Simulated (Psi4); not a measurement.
**TlF (SMILES [F][Tl]), step by step**

Aim: a structure relaxation (PBEh-3c/def2-mSVP), then the harmonic vibrations of TlF. 

The results are computed with Psi4 1.11.

**What was measured.**

Huber and Herzberg, Constants of Diatomic Molecules quotes, for the gas: bond length 2.08444 Å.

The runs below are set against these values where they give the same quantity.

**1. The molecule**

The species is TlF (2 atoms), meant as a singlet with charge 0. As SMILES, `[F][Tl]`. The bond length is the measured one. The run starts from this shape.

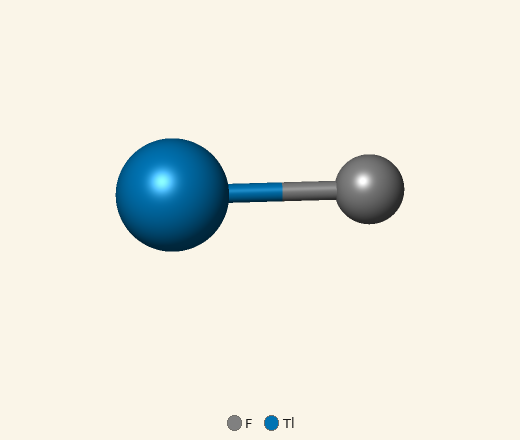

The structure, seen from a chosen angle (fluorine grey, thallium blue).

**2. A structure relaxation at PBEh-3c/def2-mSVP (density fitting, core potential) (run 1)**

Input file ftl.py:

```python
import psi4

psi4.set_memory(1600000000)
psi4.set_num_threads(1)
psi4.core.set_output_file('ftl.out', False)

m = psi4.geometry("""
0 1
F      0.000000     0.000000     0.000000
Tl     0.000000     0.000000     2.084438
units angstrom
symmetry c1
""")

psi4.set_options({
    'geom_maxiter': 60,
})

result, w = psi4.optimize('PBEH-3C', molecule=m, return_wfn=True)
print(f'total energy {result:.8f} hartree = {result * 27.211386:.5f} eV')
print(m.to_string(dtype='xyz', units='Angstrom'))
```

Command:

```sh
python ftl.py
```

ftl.out:

```text
gradient() will perform analytic gradient computation.

   => Loading Basis Set <=

    Name: DEF2-MSVP
    Role: ORBITAL
    Keyword: BASIS

    !!!  WARNING: ECP capability is in beta. Please check occupations closely.  !!!

   => PBEH3C: Empirical Dispersion <=

        s6 =       1.000000
        s8 =       0.000000
        a1 =       0.486000
        a2 =       4.500000

         ---------------------------------------------------------
                                   SCF
                              RKS Reference
                        1 Threads,   1525 MiB Core
         ---------------------------------------------------------

  ==> Geometry <==

    Molecular point group: c1
    Full point group: C_inf_v

    Geometry (in Angstrom), charge = 0, multiplicity = 1:

       Center              X                  Y                   Z               Mass
    ------------   -----------------  -----------------  -----------------  -----------------
         F            0.000000000000     0.000000000000    -1.907626404944    18.998403162730
         TL           0.000000000000     0.000000000000     0.176811595056   204.974427800000

  Running in c1 symmetry.

  Rotational constants: A = ************  B =      0.22315  C =      0.22315 [cm^-1]
  Rotational constants: A = ************  B =   6689.87176  C =   6689.87176 [MHz]
  Nuclear repulsion =   47.981514833557057

  Charge       = 0
  Multiplicity = 1
  Electrons    = 30
  Nalpha       = 15
  Nbeta        = 15

  ==> Algorithm <==

  SCF Algorithm Type is DF.
  DIIS enabled.
  MOM disabled.
  Fractional occupation disabled.
  Guess Type is SAD.
  Energy threshold   = 1.00e-08
  Density threshold  = 1.00e-08
  Integral threshold = 1.00e-12

  ==> Primary Basis <==

  Basis Set: DEF2-MSVP
    Blend: DEF2-MSVP
    Number of shells: 17
    Number of basis functions: 41
    Number of Cartesian functions: 44
    Spherical Harmonics?: true
    Max angular momentum: 2

  Core potential: DEF2-MSVP
    Number of shells: 4
    Number of ECP primitives: 26
    Number of ECP core electrons: 60
    Max angular momentum: 3

  ==> DFT Potential <==

   => LibXC <=

    Version 7.1.2

   => Composite Functional: PBEH3C <=

    PBE Hybrid based 3C composite method with a small basis set, gCP and D3(BJ)

    Deriv               =              1
    GGA                 =           TRUE
    Meta                =          FALSE

    Exchange Hybrid     =           TRUE
    MP2 Hybrid          =          FALSE

   => Exchange Functionals <=

    0.5800     XC_GGA_X_PBE

   => Exact (HF) Exchange <=

    0.4200               HF

   => Correlation Functionals <=

    1.0000     XC_GGA_C_PBE

   => LibXC Density Thresholds  <==

    XC_GGA_C_PBE:  1.00E-12
    XC_GGA_X_PBE:  1.00E-15

   => Molecular Quadrature <=

    Radial Scheme          =       TREUTLER
    Pruning Scheme         =           NONE
    Nuclear Scheme         =       TREUTLER

    Blocking Scheme        =         OCTREE
    BS radius alpha        =              1
    Pruning alpha          =              1
    Radial Points          =             75
    Spherical Points       =            302
    Total Points           =          42058
    Total Blocks           =            393
    Max Points             =            255
    Max Functions          =             41
    Weights Tolerance      =       1.00E-15

   => Loading Basis Set <=

    Name: (DEF2-MSVP AUX)
    Role: JKFIT
    Keyword: DF_BASIS_SCF

  ==> Integral Setup <==

  DFHelper Memory: AOs need 0.005 GiB; user supplied 1.073 GiB.
  SCF_SUBTYPE=INCORE selected. In-core MEM_DF algorithm will be used.
  Using in-core AOs.

  ==> MemDFJK: Density-Fitted J/K Matrices <==

    J tasked:                   Yes
    K tasked:                   Yes
    wK tasked:                   No
    Memory [MiB]:              1098
    Algorithm:                 Core
    Schwarz Cutoff:           1E-12
    Mask sparsity (%):       0.2380
    Fitting Condition:        1E-10

   => Auxiliary Basis Set <=

  Basis Set: (DEF2-MSVP AUX)
    Blend: DEF2-UNIVERSAL-JKFIT
    Number of shells: 78
    Number of basis functions: 328
    Number of Cartesian functions: 454
    Spherical Harmonics?: true
    Max angular momentum: 6

  Cached 100.0% of DFT collocation blocks in 0.045 [GiB].

  Minimum eigenvalue in the overlap matrix is 3.6359667917E-02.
  Reciprocal condition number of the overlap matrix is 1.2259894800E-02.
    Using symmetric orthogonalization.

  ==> Pre-Iterations <==

  SCF Guess: Superposition of Atomic Densities via on-the-fly atomic UHF (no occupation information).

   -------------------------
    Irrep   Nso     Nmo
   -------------------------
     A         41      41
   -------------------------
    Total      41      41
   -------------------------

  ==> Iterations <==

                           Total Energy        Delta E     RMS |[F,P]|

[... 1 line left out ...]
   @DF-RKS iter   1:  -272.09428734468020   -1.31315e+00   1.31436e-02 DIIS/ADIIS
[... 1 line left out ...]
   @DF-RKS iter   3:  -272.20998021017186   -6.19839e-01   2.27192e-03 DIIS/ADIIS
[... 1 line left out ...]
   @DF-RKS iter   5:  -272.21319173383159   -2.33383e-04   1.54303e-04 DIIS/ADIIS
[... 1 line left out ...]
   @DF-RKS iter   7:  -272.21320976190964   -2.14256e-07   2.66460e-06 DIIS
[... 1 line left out ...]
   @DF-RKS iter   9:  -272.21320977866640   -6.86668e-10   6.24702e-08 DIIS
[... 1 line left out ...]
  Energy and wave function converged.
[... 31 lines left out ...]
  @DF-RKS Final Energy:  -272.21320977867799
[... 4 lines left out ...]
    One-Electron Energy =                -538.3577821150441878
[... 1 line left out ...]
    DFT Exchange-Correlation Energy =     -15.2125097125009034
[... 1 line left out ...]
    VV10 Nonlocal Energy =                  0.0000000000000000
[... 15 lines left out ...]
 Dipole X            :          0.0000001            0.0000000            0.0000001
[... 1 line left out ...]
 Dipole Z            :         26.8506961          -25.4273878            1.4233083
[... 110 lines left out ...]
	                                 ==> Convergence Check <==
[... 6 lines left out ...]
	   Step    Total Energy     Delta E     Max Force     RMS Force      Max Disp      RMS Disp   ~
[... 73 lines left out ...]
    Weights Tolerance      =       1.00E-15
[... 41 lines left out ...]
                           Total Energy        Delta E     RMS |[F,P]|
[... 2 lines left out ...]
   @DF-RKS iter   1:  -272.21328662821031    8.87238e-03   2.04150e-04 DIIS/ADIIS
[... 1 line left out ...]
   @DF-RKS iter   3:  -272.21332727088208   -6.36132e-05   2.24042e-05 DIIS
[... 1 line left out ...]
   @DF-RKS iter   5:  -272.21332777294248   -1.57498e-08   8.59217e-07 DIIS
[... 1 line left out ...]
   @DF-RKS iter   7:  -272.21332777370588   -5.09885e-11   1.90050e-08 DIIS
[... 1 line left out ...]
  Energy and wave function converged.
[... 12 lines left out ...]
  @DF-RKS Final Energy:  -272.21332777370719
[... 4 lines left out ...]
    One-Electron Energy =                -539.7688514046772070
[... 1 line left out ...]
    DFT Exchange-Correlation Energy =     -15.2156902246617332
[... 1 line left out ...]
    VV10 Nonlocal Energy =                  0.0000000000000000
[... 15 lines left out ...]
 Dipole X            :         -0.0000000            0.0000000           -0.0000000
[... 1 line left out ...]
 Dipole Z            :         26.3913538          -25.0518735            1.3394803
[... 73 lines left out ...]
	                                 ==> Convergence Check <==
[... 6 lines left out ...]
	   Step    Total Energy     Delta E     Max Force     RMS Force      Max Disp      RMS Disp
[... 62 lines left out ...]
    Weights Tolerance      =       1.00E-15
[... 11 lines left out ...]
  Cached 100.0% of DFT collocation blocks in 0.045 [GiB].

  Minimum eigenvalue in the overlap matrix is 3.6331779947E-02.
  Reciprocal condition number of the overlap matrix is 1.2205904479E-02.
    Using symmetric orthogonalization.

  ==> Iterations <==

                           Total Energy        Delta E     RMS |[F,P]|

   @DF-RKS iter   0:  -272.21080771412619   -2.72211e+02   3.37083e-04
   @DF-RKS iter   1:  -272.21335273691517   -2.54502e-03   5.87589e-05 DIIS
   @DF-RKS iter   2:  -272.21335082185618    1.91506e-06   9.59040e-05 DIIS
   @DF-RKS iter   3:  -272.21335619853835   -5.37668e-06   6.56398e-06 DIIS
   @DF-RKS iter   4:  -272.21335624082622   -4.22879e-08   1.29329e-06 DIIS
   @DF-RKS iter   5:  -272.21335624220359   -1.37737e-09   2.55571e-07 DIIS
   @DF-RKS iter   6:  -272.21335624226452   -6.09361e-11   7.07328e-08 DIIS
   @DF-RKS iter   7:  -272.21335624226947   -4.94538e-12   5.87006e-09 DIIS
  Energy and wave function converged.

  ==> Post-Iterations <==

   Electrons on quadrature grid:
      Ntotal   =   29.9999991796 ; deviation = -8.204e-07

    Orbital Energies [Eh]
    ---------------------

    Doubly Occupied:

       1A    -24.963258     2A     -5.189645     3A     -3.125515
       4A     -3.125515     5A     -3.115549     6A     -1.149706
       7A     -0.710693     8A     -0.710693     9A     -0.702680
      10A     -0.702680    11A     -0.700975    12A     -0.454966
      13A     -0.364824    14A     -0.364824    15A     -0.314189

    Virtual:

      16A     -0.037220    17A     -0.037220    18A      0.036024
      19A      0.188061    20A      0.209484    21A      0.209484
      22A      0.272127    23A      0.347615    24A      0.347616
[... 5 lines of this table left out ...]
      40A     32.499593    41A     57.000794

    Final Occupation by Irrep:
              A
    DOCC [    15 ]
    NA   [    15 ]
    NB   [    15 ]

  @DF-RKS Final Energy:  -272.21335624226947

   => Energetics <=

    Nuclear Repulsion Energy =             48.4796896894339042
    One-Electron Energy =                -539.3355417744827491
    Two-Electron Energy =                 233.8550218977960640
    DFT Exchange-Correlation Energy =     -15.2146935907094143
    Empirical Dispersion Energy =           0.0021675356927687
    VV10 Nonlocal Energy =                  0.0000000000000000
    Total Energy =                       -272.2133562422694695

Computation Completed

Properties will be evaluated at   0.000000,   0.000000,   0.000000 [a0]

Properties computed using the SCF density matrix

 Multipole Moments:

 ------------------------------------------------------------------------------------
     Multipole            Electronic (a.u.)      Nuclear  (a.u.)        Total (a.u.)
 ------------------------------------------------------------------------------------

 L = 1.  Multiply by 2.5417464519 to convert [e a0] to [Debye]
 Dipole X            :          0.0000000            0.0000000            0.0000000
 Dipole Y            :         -0.0000000            0.0000000           -0.0000000
 Dipole Z            :         26.5312052          -25.1660972            1.3651079
 Magnitude           :                                                    1.3651079

 ------------------------------------------------------------------------------------

	total time  =          0 seconds =       0.00 minutes

         ------------------------------------------------------------
                                   SCF GRAD
         ------------------------------------------------------------

  ==> Geometry <==

    Molecular point group: c1
    Full point group: C_inf_v

    Geometry (in Angstrom), charge = 0, multiplicity = 1:

       Center              X                  Y                   Z               Mass
    ------------   -----------------  -----------------  -----------------  -----------------
         F            0.000000000000     0.000000000000    -1.888023731836    18.998403162730
         TL           0.000000000000     0.000000000000     0.174994687987   204.974427800000

  Nuclear repulsion =   48.479689689433904

   => Molecular Quadrature <=

    Radial Scheme          =       TREUTLER
    Pruning Scheme         =           NONE
    Nuclear Scheme         =       TREUTLER

    Blocking Scheme        =         OCTREE
    BS radius alpha        =              1
    Pruning alpha          =              1
    Radial Points          =             75
    Spherical Points       =            302
    Total Points           =          42053
    Total Blocks           =            391
    Max Points             =            255
    Max Functions          =             41
    Weights Tolerance      =       1.00E-15

  -Total Gradient:
     Atom            X                  Y                   Z
    ------   -----------------  -----------------  -----------------
       1       -0.000000000002    -0.000000000000    -0.000220934912
       2        0.000000000002    -0.000000000000     0.000114112293

	total time  =          1 seconds =       0.02 minutes

    			-----------------------------------------

    			 OPTKING 3.0: for geometry optimizations

    			        with contributions from

    			-----------------------------------------

	                            ===> Fragment 1 <==

	 Z (Atomic Numbers)          Masses                          Geom
	       9.000000            18.998403          0.00000000  0.00000000 -3.56784777
	      81.000000            204.974428         0.00000000  0.00000000  0.33069203

	 - Coordinate -           - BOHR/RAD -       - ANG/DEG -
	 R(1,2)           =         3.898540           2.063018

	        --- Internal Coordinate Step in ANG or DEG, aJ/ANG or AJ/DEG ---
	-------------------------------------------------------------------------------
	           Coordinate      Previous         Force          Change          New
	           ----------      --------        ------          ------        ------
	               R(1,2)       2.06302       -0.00138       -0.00051       2.06251
	-------------------------------------------------------------------------------

	                                 ==> Convergence Check <==

	Measures of convergence in internal coordinates in au.

	Criteria marked as inactive (o), active & met (*), and active & unmet ( ).

	----------------------------------------------------------------------------------------------
	   Step    Total Energy     Delta E     Max Force     RMS Force      Max Disp      RMS Disp
	----------------------------------------------------------------------------------------------
	  Convergence Criteria     1.00e-06 *    3.00e-04 *             o    1.20e-03 *             o
	----------------------------------------------------------------------------------------------
	     3    -272.21335624   -2.85e-05      1.68e-04 *    1.68e-04 o    9.69e-04 *    9.69e-04 o  ~
	----------------------------------------------------------------------------------------------

Next Geometry in Ang
	Fragment 1 (Ang)

	    F   0.0000000000   0.0000000000  -1.8877674415
	   Tl   0.0000000000   0.0000000000   0.1747383976

    Final optimized geometry and variables:
    Molecular point group: c1
    Full point group: C_inf_v

    Geometry (in Angstrom), charge = 0, multiplicity = 1:

    F            0.000000000000     0.000000000000    -1.888023731836
    TL           0.000000000000     0.000000000000     0.174994687987

[set-up sections that repeat, and orbital energies of the middle runs, are left out above]
```

Standard output:

```text
Some dependencies such as QCElemental have not yet finished migration to pydantic v2. If issues are encountered please downgrade pydantic or upgrade QCElemental as appropriate
Optimizer: Optimization complete!
total energy -272.21335624 hartree = -7407.30271 eV
2
0 1 FTl
F                     0.000000000000     0.000000000000    -1.888023731836
Tl                    0.000000000000     0.000000000000     0.174994687987
```

It took 4.8 s on 1 thread of AMD EPYC 9R45 (Zen 5), shared host; peak memory 0.29 GiB.

Step by step:

```csv
step,energy from the first frame kept (eV),largest force (eV/Å)
0,0.0000,0.3716
1,-0.0032,0.1636
2,-0.0040,0.0114
```

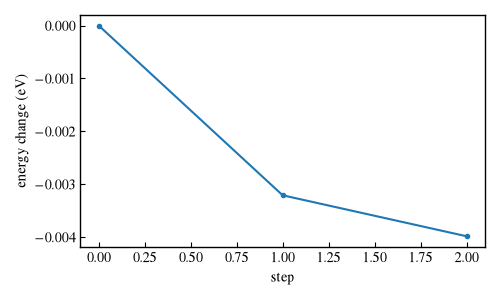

Energy along the run.

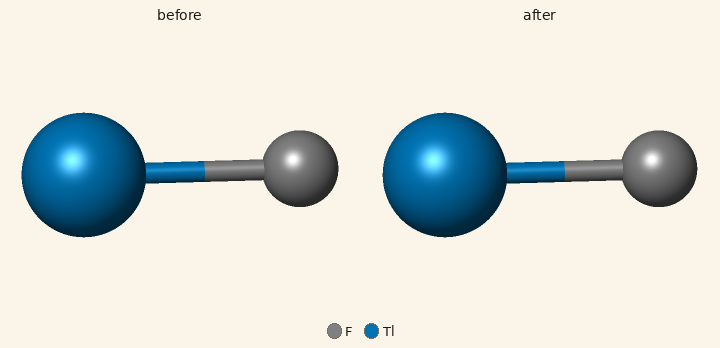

Before and after, at one scale.

After the run. Bond lengths: F1–Tl2 2.063 Å.

**3. The harmonic vibrations at PBEh-3c/def2-mSVP (density fitting, core potential) (run 2)**

Input file ftl.xyz:

```xyz
2
FTl
F      0.000000     0.000000     0.019603
Tl     0.000000     0.000000     2.082621
```

Input file job.py:

```python
import psi4

psi4.set_memory(1600000000)
psi4.set_num_threads(1)
psi4.set_output_file('run.log', False)

with open('ftl.xyz') as f:
    atoms = ''.join(f.readlines()[2:])
m = psi4.geometry('0 1\n' + atoms + 'symmetry c1')

psi4.set_options(dict(reference='rks', t=298.15, rotational_symmetry_number=1))

e_tot, wfn = psi4.frequency('pbeh-3c', molecule=m, return_wfn=True)
print(f'pbeh-3c energy: {e_tot:.10f} Eh')
print('wavenumbers / cm^-1:', wfn.frequencies().np.round(1))
```

Command:

```sh
python job.py
```

run.log (excerpt; [...] marks lines left out):

```text
[...]
    !!!  WARNING: ECP capability is in beta. Please check occupations closely.  !!!
[...]
  Running in c1 symmetry.
[...]
  Nuclear repulsion =   48.479697261820824
[...]
  Multiplicity = 1
[...]
  Nalpha       = 15
  Nbeta        = 15
[...]
    Number of basis functions: 41
[...]
   @DF-RKS iter   1:  -272.09012087805166   -1.30811e+00   1.33835e-02 DIIS/ADIIS
[...]
   @DF-RKS iter  10:  -272.21335615498197   -1.11982e-11   7.68880e-09 DIIS
[...]
  @DF-RKS Final Energy:  -272.21335615498197
   => Energetics <=
    Nuclear Repulsion Energy =             48.4946155050310992
    One-Electron Energy =                -539.3648092178251545
    Two-Electron Energy =                 233.8694296657476741
    DFT Exchange-Correlation Energy =     -15.2147602561429292
    Empirical Dispersion Energy =           0.0021681482073157
    VV10 Nonlocal Energy =                  0.0000000000000000
    Total Energy =                       -272.2133561549819660
[...]
 Multipole Moments:
 ------------------------------------------------------------------------------------
     Multipole            Electronic (a.u.)      Nuclear  (a.u.)        Total (a.u.)
 ------------------------------------------------------------------------------------
 L = 1.  Multiply by 2.5417464519 to convert [e a0] to [Debye]
 Dipole X            :          0.0000000            0.0000000            0.0000000
 Dipole Y            :          0.0000000            0.0000000            0.0000000
 Dipole Z            :         26.5217252          -25.1583515            1.3633736
 Magnitude           :                                                    1.3633736
[...]
  -Total Gradient:
     Atom            X                  Y                   Z
    ------   -----------------  -----------------  -----------------
       1       -0.000000000049    -0.000000000016    -0.000001397925
       2        0.000000000049     0.000000000016    -0.000104647011
[...]
  ==> Harmonic Vibrational Analysis <==
[...]
  Freq [cm^-1]                 526.8191
[...]
  IR activ [km/mol]            117.0928
[...]
  Total E_0, Enthalpy at 0 [K]                                                         -272.21215606 [Eh]
[...]
  Total H, Enthalpy at  298.15 [K]                                                     -272.20864640 [Eh]
[...]
  Total G, Gibbs energy at  298.15 [K]                                                 -272.23631908 [Eh]
[...]
```

Standard output:

```text
Warning: used thermodynamics relations inappropriate for low-frequency modes: ['526.8191']
pbeh-3c energy: -272.2133562418 Eh
wavenumbers / cm^-1: [526.8]
```

Run time: 8.7 s. Hardware: 1 thread of AMD EPYC 9R45 (Zen 5), shared host; peak memory 0.28 GiB.

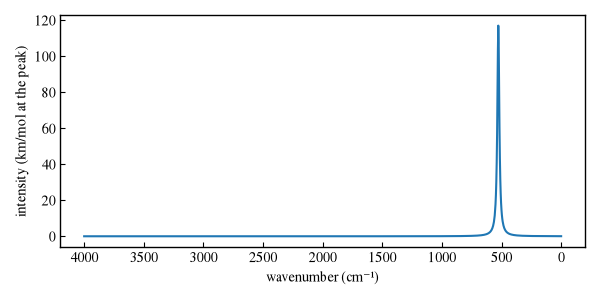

Harmonic infrared spectrum, unscaled, lines broadened by 10 cm⁻¹.

**4. What came out**

| quantity | value |
| --- | --- |
| run 1, PBEh-3c/def2-mSVP: total energy at the end | -272.21336 Eh |
| run 1, PBEh-3c/def2-mSVP: dipole moment | 3.47 D |
| run 1, PBEh-3c/def2-mSVP: HOMO energy | -8.55 eV |
| run 1, PBEh-3c/def2-mSVP: LUMO energy | -1.01 eV |
| run 1, PBEh-3c/def2-mSVP: HOMO–LUMO gap | 7.54 eV |
| run 1, PBEh-3c/def2-mSVP: bond length | 2.063 Å |
| run 2, PBEh-3c/def2-mSVP: harmonic wavenumber | 527 cm⁻¹ |
| run 2, PBEh-3c/def2-mSVP: zero-point energy | 3.2 kJ/mol |
| run 2, PBEh-3c/def2-mSVP: ideal-gas entropy at 298.15 K (symmetry number 1 as used) | 58.2 cal/(mol K) |

What this shows: The optimisation (run 1, PBEh-3c/def2-mSVP) took 3 steps and changed the energy by -0.004 eV. The measured bond length is 2.084 Å (Huber and Herzberg, Constants of Diatomic Molecules); the computed value is 0.021 Å (1.0 %) too low. The one mode (run 2, PBEh-3c/def2-mSVP) is real, so the shape is a minimum at this level.
